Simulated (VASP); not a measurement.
# How SCF threshold and smearing change a VASP run on LaSiGeOs2, part 5 of 5

Aim: find what the SCF threshold and smearing change for LaSiGeOs2, and what they cost. The atoms are off their equilibrium sites, so that forces can be compared too. The series runs use PBEsol, on a cell relaxed with PBE. The cell is invented: it takes the structure of a Materials Project entry for CeSiGePd2 (space group 107 there), with some of its atoms replaced by other elements, volume scaled by an estimate. It may not be a known or stable phase.

VASP 6.6.1, plane waves and PAW; the level of theory is named at each step.

Still holding for the runs below: This run has no spin polarisation. Its electron count is odd, so without a moment it is a metal by construction. The k-mesh is coarse for a metal.

So far. Step 20 (Smearing: ISMEAR = 1, SIGMA = 0.5): Against the run before the energy at zero width moves by +0.54 meV an atom and the pressure by +0.02 GPa, after 17 cycles in 1.7 min. The entropy term T·S comes to 1.44 meV an atom in size.

## Step 21: Smearing: ISMEAR = -5

Level of this step: PBEsol; plane waves and PAW (Os, La, Ge_d, Si); invented cell (VASP).

File INCAR:

```
SYSTEM = LaSiGeOs2
PREC = Accurate
ENCUT = 410
EDIFF = 1E-06
NELM = 100
ISMEAR = -5
SIGMA = 0.05
LREAL = .FALSE.
ALGO = Normal
GGA = PS
NBANDS = 28
LORBIT = 11
LWAVE = .FALSE.
LCHARG = .FALSE.
KPAR = 2
ISIF = 2
```

File POSCAR:

```
LaSiGeOs2
1.0
   -2.1344251828      2.1344251828      5.0878916464
    2.1344251828     -2.1344251828      5.0878916464
    2.1344251828      2.1344251828     -5.0878916464
Os La Ge Si
2 1 1 1
Direct
    0.7549910000      0.2515410000      0.4941250000
    0.2533760000      0.7544280000      0.5054830000
    0.0018320000      0.0089160000      0.0106990000
    0.6221120000      0.6268020000     -0.0019510000
    0.3476860000      0.3596940000     -0.0099280000
```

File KPOINTS:

```
Automatic mesh
0
Gamma
6 6 7
0 0 0
```

PAW data sets: Os, La, Ge_d and Si (PBE family, release 64).

Started as:

```sh
mpirun -np 2 vasp_std
```

Log:

```text
[... set-up lines as in an earlier step ...]
 entering main loop
       N       E                     dE             d eps       ncg     rms          rms(c)
DAV:   1     0.364700094202E+03    0.36470E+03   -0.16253E+04  7892   0.250E+03
DAV:   2     0.415440786626E+02   -0.32316E+03   -0.30593E+03  8064   0.543E+02
DAV:   3    -0.346800515863E+02   -0.76224E+02   -0.72669E+02  9220   0.197E+02
DAV:   4    -0.446163651452E+02   -0.99363E+01   -0.95384E+01 13016   0.666E+01
[...]
DAV:  16    -0.433019934056E+02   -0.32312E-05   -0.11075E-05 10000   0.151E-02    0.335E-03
DAV:  17    -0.433019955346E+02   -0.21289E-05   -0.39389E-06  9856   0.970E-03    0.142E-03
DAV:  18    -0.433019962882E+02   -0.75366E-06   -0.56309E-07  5504   0.584E-03
   1 F= -.43301996E+02 E0= -.43301996E+02  d E =0.000000E+00
 -----------------------------------------------------------------------------
|                                                                             |
|           W    W    AA    RRRRR   N    N  II  N    N   GGGG   !!!           |
|           W    W   A  A   R    R  NN   N  II  NN   N  G    G  !!!           |
|           W    W  A    A  R    R  N N  N  II  N N  N  G       !!!           |
|           W WW W  AAAAAA  RRRRR   N  N N  II  N  N N  G  GGG   !            |
|           WW  WW  A    A  R   R   N   NN  II  N   NN  G    G                |
|           W    W  A    A  R    R  N    N  II  N    N   GGGG   !!!           |
|                                                                             |
|     Tetrahedron method does not include variations of the Fermi             |
|     occupations, so forces and stress will be inaccurate. We suggest        |
|     using a different smearing scheme ISMEAR = 1 or 2 for metals in         |
|     relaxations.                                                            |
|                                                                             |
 -----------------------------------------------------------------------------
```

It took 1.8 min on 2 MPI ranks of Intel Xeon 6975P-C (Granite Rapids), shared host; peak memory 0.92 GiB; 3.6 min of CPU time.

From OUTCAR (step 21):

```text
  Total       -3.4737355     -2.3533172     -2.6579131     -0.0089611      0.1970355      0.3550865
  in kB      -60.0271341    -40.6659889    -45.9294915     -0.1548496      3.4048293      6.1359959
  external PRESSURE =     -48.8742048 kB  Pullay stress =       0.0000000 kB

 POSITION                                       TOTAL-FORCE (eV/Angst)
 -----------------------------------------------------------------------------------
     -0.01990      2.12925      2.60707         0.365111     -0.479186     -0.509499
      2.14837      0.00946      2.55575        -0.208322     -0.281394      0.038378
      0.03796      0.00772      0.00025        -0.165111     -0.146267     -0.031492
      2.14027      2.12025      1.27637        -0.146905      0.248553      0.436970
      2.13886      2.08760     -1.43831         0.155227      0.658294      0.065643
 -----------------------------------------------------------------------------------
    total drift:                               -0.000201      0.000301      0.000431

  FREE ENERGIE OF THE ION-ELECTRON SYSTEM (eV)
  ---------------------------------------------------
  free  energy   TOTEN  =       -43.3019962882 eV

  energy  without entropy=      -43.3019962882  energy(sigma->0) =      -43.30199629

[... 2 parts as in an earlier step ...]

[... 1 further part left out ...]
[key lines of the parts left out:]
E-fermi :   8.2694
```

With tetrahedra the forces and stress of a metal are not exact derivatives of the energy.

Against the first of the series the energy at zero width moves by +0.44 meV an atom and the pressure by +0.03 GPa, after 18 cycles in 1.8 min.

## Step 22: The smearing series as a table

This step: convergence of PBEsol results with the smearing; plane waves and PAW; invented cell (VASP 6.6.1).

Derived from the runs above.

One cell and one 6×6×7 mesh. Free energy against width, by row:

```csv
Gaussian width σ (eV),free energy less that at the narrowest width (meV/atom)
0.01,0
0.05,-0.39
0.1,-1.44
0.2,-5.46
0.5,-34.81
```

Differences are taken from the run with ISMEAR = 0, SIGMA = 0.01. Results of the series, by row:

```csv
setting,status,energy less the reference (meV/atom),pressure (GPa),largest force difference (meV/Å),SCF cycles,wall time (s)
"ISMEAR = 0, SIGMA = 0.01",converged,0,-4.919,0,17,102
"ISMEAR = 0, SIGMA = 0.05",converged,-0.0383,-4.917,10.1,17,110
"ISMEAR = 0, SIGMA = 0.1",converged,-0.1187,-4.914,14.48,17,111
"ISMEAR = 0, SIGMA = 0.2",converged,-0.05356,-4.875,25.29,17,107
"ISMEAR = 0, SIGMA = 0.5",converged,0.1302,-4.577,131,17,107
"ISMEAR = 1, SIGMA = 0.01",converged,-6.78e-4,-4.921,3.797,17,103
"ISMEAR = 1, SIGMA = 0.05",converged,-0.01444,-4.917,6.454,17,105
"ISMEAR = 1, SIGMA = 0.1",converged,-0.06128,-4.922,11.65,17,106
"ISMEAR = 1, SIGMA = 0.2",converged,-0.2015,-4.938,11.28,17,104
"ISMEAR = 1, SIGMA = 0.5",converged,0.3413,-4.922,14.17,17,104
ISMEAR = -5,converged,0.4418,-4.887,46.35,18,110
```

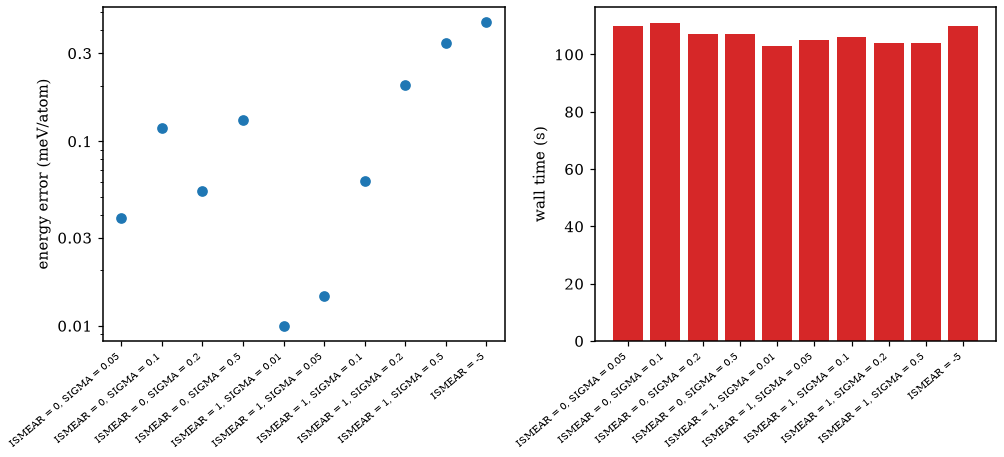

The energy error in size, against the reference run (errors under 0.01 are drawn at 0.01), and the wall time by setting.

## Step 23: Outcome

```yaml
scf_threshold_from_which_the_energy_stays_within_10_mev_atom_of_the_reference: EDIFF = 0.01
scf_threshold_from_which_the_energy_stays_within_1_mev_atom_of_the_reference: EDIFF = 0.01
scf_threshold_from_which_the_pressure_stays_within_0p2_gpa_of_the_reference: EDIFF = 0.001
spread_of_the_pressure_over_the_scf_threshold: 0.791 GPa
spread_of_the_energy_over_the_scf_threshold: 0.107 meV/atom
spread_of_the_pressure_over_the_smearing: 0.361 GPa
spread_of_the_energy_over_the_smearing: 0.643 meV/atom
```

What this shows: From EDIFF = 0.01 on, the energy stays within 1 meV an atom of the reference, at 50 % of its time. The pressure holds within 0.2 GPa from EDIFF = 0.001 on. The loosest stop saves 9 of 19 cycles and costs +0.1 meV an atom, +0.73 GPa, 14.8 meV/Å in forces. The usual rule keeps the entropy term T·S under 1 meV an atom, which holds up to a width of 0.05 eV for Gaussian and 0.2 eV for first-order Methfessel-Paxton. That rule is made for Methfessel-Paxton; with the other schemes the zero-width estimate is the energy to use. Farthest in energy from the narrowest smearing lies ISMEAR = -5 (+0.4 meV an atom, +0.03 GPa, 46.3 meV/Å in forces). On a fixed mesh a narrow width is not the exact answer for a metal: it samples the Fermi surface more noisily.

[Lines on the potential files, build, host, timing and source positions are cut from VASP's logs without a mark.]

[Logs are printed without paths, hosts, clocks, repeated set-up lines and the standing remarks that a program may print on its own settings, such as how far it seeks lower states.]

[Hosts, paths, dates, database ids (printed as entryN), source tags and the programs' standing remarks are cut or masked in the printed files.]

[A measured line is paired with the nearest computed mode of its activity, which favours agreement.]

[In band tables of VASP the shares of atoms and orbitals are scaled to a sum of 1 inside the atoms' spheres.]
